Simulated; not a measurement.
Input

```
crystal:
  lattice:
    - [3.1280783134, 0.0, 0.0]
    - [0.0, 3.22259801, 0.0]
    - [0.0, 0.0, 9.779594174]
  atoms:
    - { symbol: Li, position: [0.5, 0.0, 0.8956771187] }
    - { symbol: Li, position: [0.0, 0.5, 0.1043228813] }
    - { symbol: Zr, position: [0.0, 0.0, 0.3852524728] }
    - { symbol: Zr, position: [0.5, 0.5, 0.6147475272] }
    - { symbol: "N", position: [0.5, 0.5, 0.3838662705] }
    - { symbol: "N", position: [0.0, 0.0, 0.6161337295] }
basis:
  ecutwfc: 420
kpoints:
  mp_grid: { grid: [10, 10, 4] }
  band_path:
    path:
      - [[0.0, 0.0, 0.0], [0.5, 0.0, 0.0], [0.5, 0.5, 0.0], [0.0, 0.5, 0.0], [0.0, 0.0, 0.0], [0.0, 0.0, 0.5], [0.5, 0.0, 0.5], [0.5, 0.5, 0.5], [0.0, 0.5, 0.5], [0.0, 0.0, 0.5]]
      - [[0.5, 0.0, 0.0], [0.5, 0.0, 0.5]]
      - [[0.0, 0.5, 0.0], [0.0, 0.5, 0.5]]
      - [[0.5, 0.5, 0.0], [0.5, 0.5, 0.5]]
    npoints: 14
hamiltonian:
  xc: pbe
scf:
  occupations: { method: gaussian, width: 0.1 }
  n_extra_bands: 15
output:
  forces: true
  stress: true
  eigenvalues: true
  populations: true
  dos: { projected: true, de: 0.02, nscf_kmesh: { grid: [12, 12, 5] } }
  bader: true
  write_density: true
  write_potential: true
  elf: true
  volumetric_format: npy
```

Command:

```sh
dft run input.yaml --threads 1 --pin off --max-ram 2560MiB --backend cpu --events-out ev --progress --plain --runs-dir out
```

Below, planes, directions and counts refer to the conventional cell (a = 3.13 Å, b = 3.22 Å, c = 9.78 Å, α = 90.00°, β = 90.00°, γ = 90.00°).

Space group Pmmn; a generated structure, not necessarily the stable one.

All numbers below come from DFT PBE, scalar-relativistic, plane waves, PAW.

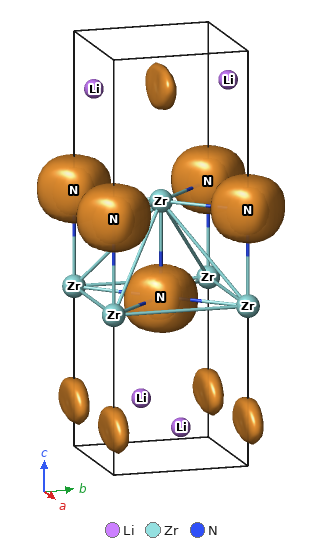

LiZrN. Isosurface of the ELF at 0.75 (orange), seen slightly off an axis. Core shells and regions of very low density are left out. Sticks mark near contacts.

Q: Describe the localisation domains.

A: The ELF exceeds this value in two regions wrapped around N (the valence shell of each) and two pockets between the atoms, centred on no nucleus (multi-centre or interstitial), counted in one cell of 6 atoms. Any copies at cell faces, edges or corners count once. Along the contacts the grid gives the following. Zr–N (2.25 Å): the ELF peaks at about 0.80 in the valence shell of N, 0.6 Å from its nucleus, and drops to about 0.15 between the two atoms: no localised pair shows between them. Li–Li (3.03 Å): the ELF reaches about 0.55 near the midpoint.

Timing: the PBE single point behind this (6 atoms in its input) needed 1.8 min of wall time on one thread of Arm Neoverse V1, with a peak memory of 0.63 GiB. The host was shared, so the time is rough. The program was a development build.
